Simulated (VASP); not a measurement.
```
Mg Rh
1.0
     3.09920    0.00000    0.00000
     0.00000    3.09920    0.00000
     0.00000    0.00000    3.09920
Mg Rh
1 1
Cartesian
  0.0000 0.0000 0.0000
  1.5496 1.5496 1.5496
```

Space group Pm-3m.

These are results of VASP, Kohn-Sham DFT of a periodic cell, PBEsol, VASP PAW PBE potentials, recommended, not measurements.

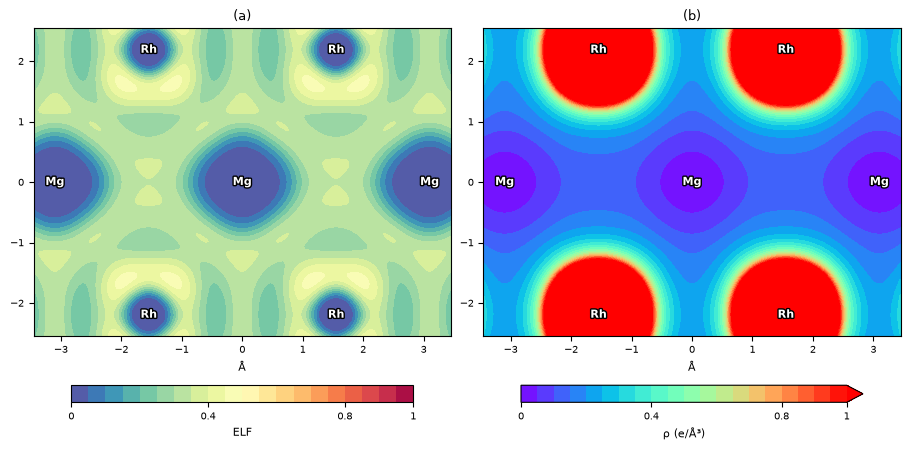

MgRh. (a) ELF; (b) valence electron density on the (011̄) plane of the conventional cell.

What does the map show?

The section cuts through Mg and Rh sites. Mg–Rh (2.68 Å): ρ is about 0.25 e/Å³ halfway; the ELF is about 0.30 at the midpoint. Between the atoms the lowest density in this plane is 0.11 e/Å³.

Run time: the PBEsol single point behind this (2 atoms in its input) took 17 s of wall time on one MPI rank of Intel Xeon 6975P-C (Granite Rapids). Launch command: `mpirun -np 1 vasp_std > vasp.out`. The host was shared with other jobs.
